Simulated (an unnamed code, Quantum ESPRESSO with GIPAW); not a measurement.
# 19F and 43Ca NMR of KCaF3, calculated, part 2 of 2

Aim: the magnetic shielding tensor of every site in KCaF3 and the field gradients at its nuclei.

Quantum ESPRESSO with GIPAW; PBEsol.

So far. Step 3 (GIPAW: job nmr): In this run the largest span is that of F(2) (site symmetry 1), with principal values 153.9, 180.7 and 346.5 ppm.

### Step 4. Quadrupolar couplings

Level of this step: DFT, PBEsol, plane-wave PAW, default files, scalar-relativistic, field gradients (unnamed code).

43Ca and 39K have a quadrupole moment, which couples to the field gradient and broadens the lines. The gradient is a property of the ground-state density and needs no response; it is taken from a second code that counts the whole PAW charge. C_Q = eQV_zz/h, with Q = -0.0408 barn for 43Ca, 0.0603 barn for 39K.

This step: DFT, PBEsol, plane-wave PAW, default files (PAW set soft_2), scalar-relativistic, field gradients (unnamed code), on the same atoms.

File input.yaml:

```yaml
crystal:
  lattice:
    - [6.22062595, 0.0, 0.0]
    - [0.0, 8.71579992, 0.0]
    - [0.0, 0.0, 6.12777352]
  atoms:
    - { symbol: Ca, position: [0.0, 0.5, 0.0] }
    - { symbol: Ca, position: [0.5, 0.5, 0.5] }
    - { symbol: Ca, position: [0.5, 0.0, 0.5] }
    - { symbol: Ca, position: [0.0, 0.0, 0.0] }
    - { symbol: K, position: [0.96031085, 0.75, 0.50881232] }
    - { symbol: K, position: [0.53968915, 0.25, 0.00881232] }
    - { symbol: K, position: [0.46031085, 0.75, 0.99118768] }
    - { symbol: K, position: [0.03968915, 0.25, 0.49118768] }
    - { symbol: F, position: [0.028538, 0.75, 0.08165875] }
    - { symbol: F, position: [0.471462, 0.25, 0.58165875] }
    - { symbol: F, position: [0.528538, 0.75, 0.41834125] }
    - { symbol: F, position: [0.971462, 0.25, 0.91834125] }
    - { symbol: F, position: [0.29194532, 0.04299857, 0.20674961] }
    - { symbol: F, position: [0.20805468, 0.95700143, 0.70674961] }
    - { symbol: F, position: [0.79194532, 0.45700143, 0.29325039] }
    - { symbol: F, position: [0.70805468, 0.54299857, 0.79325039] }
    - { symbol: F, position: [0.70805468, 0.95700143, 0.79325039] }
    - { symbol: F, position: [0.79194532, 0.04299857, 0.29325039] }
    - { symbol: F, position: [0.20805468, 0.54299857, 0.70674961] }
    - { symbol: F, position: [0.29194532, 0.45700143, 0.20674961] }
kpoints:
  mp_grid: { grid: [3, 2, 3] }
scf:
  occupations: { method: fixed }
hamiltonian:
  xc: pbesol
  pseudopotentials: { kind: paw, frozen_core: stored }
output:
  forces: false
  stress: false
  efg: { quadrupole_moments_barn: { Ca: -0.0408, K: 0.0603 } }
```

Command:

```console
$ dft run input.yaml --threads 4 --pin off --max-ram 16384MiB --backend cpu --events-out ev --progress --plain --runs-dir out
```

The program printed:

```text
[... set-up, SCF cycles and energies left out ...]
--- PAW observables at the nuclei: V_zz in 10²¹ V/m², potentials from the cell's mean, atoms counted from 1 ---
  atom   1  Ca V_zz =    +0.407413   η = 0.4355   by run symmetry: allowed   C_q = -0.4019 MHz
  atom   2  Ca V_zz =    +0.407413   η = 0.4355   by run symmetry: allowed   C_q = -0.4019 MHz
  atom   3  Ca V_zz =    +0.407413   η = 0.4355   by run symmetry: allowed   C_q = -0.4019 MHz
  atom   4  Ca V_zz =    +0.407413   η = 0.4355   by run symmetry: allowed   C_q = -0.4019 MHz
  atom   5  K  V_zz =    -1.080219   η = 0.3348   by run symmetry: allowed   C_q = -1.5750 MHz
  atom   6  K  V_zz =    -1.080219   η = 0.3348   by run symmetry: allowed   C_q = -1.5750 MHz
  atom   7  K  V_zz =    -1.080219   η = 0.3348   by run symmetry: allowed   C_q = -1.5750 MHz
  atom   8  K  V_zz =    -1.080219   η = 0.3348   by run symmetry: allowed   C_q = -1.5750 MHz
  atom   9  F  V_zz =    +1.269742   η = 0.1534   by run symmetry: allowed
  atom  10  F  V_zz =    +1.269742   η = 0.1534   by run symmetry: allowed
  atom  11  F  V_zz =    +1.269742   η = 0.1534   by run symmetry: allowed
  atom  12  F  V_zz =    +1.269742   η = 0.1534   by run symmetry: allowed
  atom  13  F  V_zz =    +1.217404   η = 0.4227   by run symmetry: allowed
  atom  14  F  V_zz =    +1.217404   η = 0.4227   by run symmetry: allowed
  atom  15  F  V_zz =    +1.217404   η = 0.4227   by run symmetry: allowed
  atom  16  F  V_zz =    +1.217404   η = 0.4227   by run symmetry: allowed
  atom  17  F  V_zz =    +1.217404   η = 0.4227   by run symmetry: allowed
  atom  18  F  V_zz =    +1.217404   η = 0.4227   by run symmetry: allowed
  atom  19  F  V_zz =    +1.217404   η = 0.4227   by run symmetry: allowed
  atom  20  F  V_zz =    +1.217404   η = 0.4227   by run symmetry: allowed
[the lines on potentials at the nuclei are left out]
```

The job ended after 7.1 s (4 threads of Arm Neoverse N1, shared host; peak memory 0.96 GiB; 24 s of CPU time).

Among nuclei of half-integer spin the second-order effect is largest for 39K on K (spin 3/2, C_Q -1.58 MHz): at 9.4 T it moves the centre of gravity of the MAS line by -184 ppm from δ_iso, and by a quarter of that at twice the field, by δ_Q = −(3/40)(C_Q/ν0)²(1 + η²/3)[I(I+1) − 3/4]/[I²(2I−1)²] × 10⁶ ppm with ν0 = 18.7 MHz.

### Step 5. NMR parameters by site

A shielding is counted from the bare nucleus and a shift from a reference compound, with the opposite sign. A fitted line does better than one reference, as its slope takes up part of the functional's error.

Shifts follow from reference lines fitted to measured solids with this functional and these files. 19F bound to cations with low empty d or f shells (Ca, Sc, Ti, La and kin; for O also their heavier kin), which semilocal functionals deshield too much: δ = (44.2 − σ) / 1.409, zero at CFCl3, fitted to 5 measured values, from CaF2, LaF3 and ScF3, with a scatter of 5.3 ppm r.m.s., on σ without the shape term; 43Ca: δ = (1116 − σ) / 1.218, zero at aqueous Ca2+, fitted to 5 measured values, from CaCl2, CaCrO4, Ca(OH)2, CaSO4·2H2O and CaO, with a scatter of 6.0 ppm r.m.s., with σ taken with the shape term of a sphere (7.7 ppm here). Kinds of site that fitted badly were split off after the misses were seen, so the scatter is that of the points kept.

Covalently bonded atoms count as neighbours within 1.18 times the sum of their radii. Otherwise a cation's neighbours lie within 1.2 times its shortest bond (1.3 for large cations, each anion's radius taken off where they differ), and an anion's are the cations that count it.

```csv
site,atom no.,atoms in cell,surroundings,bonds (Å),δ_iso (ppm),C_Q (MHz),η_Q
Ca,1,4,CaF6,2.245,21,-0.40,0.44
K,5,4,KF8,2.65 to 3.06,-,-1.58,0.33
F(1),9,4,bound to Ca2K2,2.24 to 2.74,-126.1,-,-
F(2),13,8,bound to Ca2K3,2.25 to 3.06,-129.7,-,-
```

By surroundings the F shifts are 5-coordinate: -129.7; 4-coordinate: -126.1 ppm.

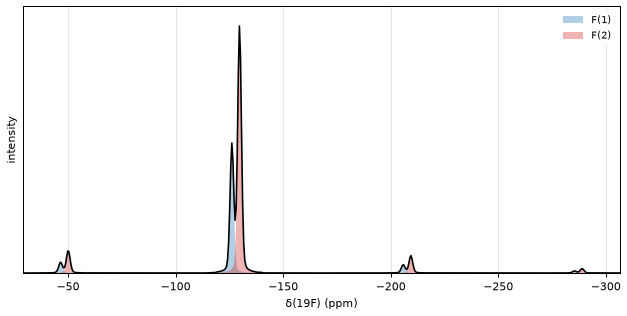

Simulated spectrum: 19F MAS at 60 kHz, 18.8 T (753.5 MHz), lines broadened by 2 ppm; rigid lattice, with dipolar and J couplings left out. Lines over 1.5 % of the strongest (ppm: area): -46.5: 0.04, -50.1: 0.09, -126.1: 0.51, -129.7: 1.00, -205.8: 0.03, -209.3: 0.07, -289.0: 0.02. Spinning sidebands lie 79.6 ppm apart.

At this broadening the 2 isotropic lines are resolved; in a real sample the residual dipolar coupling among these abundant spins may hide that.

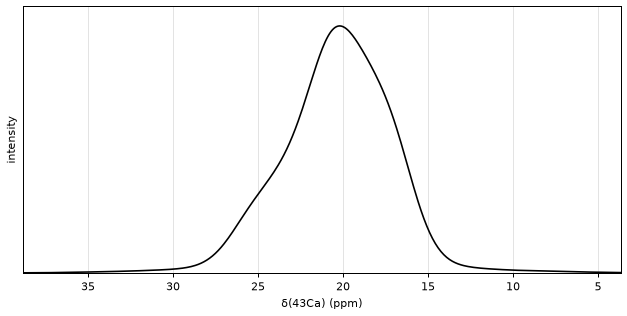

Simulated spectrum: 43Ca static powder, 11.7 T (33.6 MHz), central transition to second order, lines broadened by 3 ppm; rigid lattice, with dipolar and J couplings and satellite transitions left out. Most prominent maxima (ppm: height): 20.2: 1.00.

### Step 6. Results

```
19F shift                        : -126.1, -129.7 ppm
43Ca shift                       : 21 ppm
43Ca size of C_Q                 : 0.40 MHz
39K shielding without shape term : 1196.2 ppm
39K size of C_Q                  : 1.58 MHz
```

In words: 19F has 2 sites, in the ratio 1:2: F(1) (bound to Ca2K2) at a shift of -126.1 and F(2) (bound to Ca2K3) at a shift of -129.7 ppm. The closest two lie 3.6 ppm apart, less than the scatter of the reference line; errors within one crystal cancel in part, but their order is not certain. 43Ca has one site (CaF6), with isotropic shift 21 ppm and C_Q -0.40 MHz. No sound run at another cutoff or mesh is at hand, so convergence rests on the f-sum rule and on experience with these files. Semilocal functionals place the empty 3d states of Ca too low, which is known to deshield neighbouring F too much. This build of gipaw.x prints that it is not audited and that its numbers are no references by themselves. It also reports spline_ps as false although the input sets it; why was not traced. The field gradients use PAW files made for PBE.

[Banner, clock, file and message-heading lines were taken out of the pw.x and gipaw.x logs.]

[Logs are printed without paths, hosts, clocks, repeated set-up lines and the standing remarks that a program may print on its own settings, such as how far it seeks lower states.]

[Hosts, paths, dates, database ids (printed as entryN), source tags and the programs' standing remarks are cut or masked in the printed files.]

[Where no reference line passes its bar on scatter, no shift is given, so a measured shift of this compound may stand uncompared.]

[This study's Quantum ESPRESSO runs used a patched development version (8.0dev).]
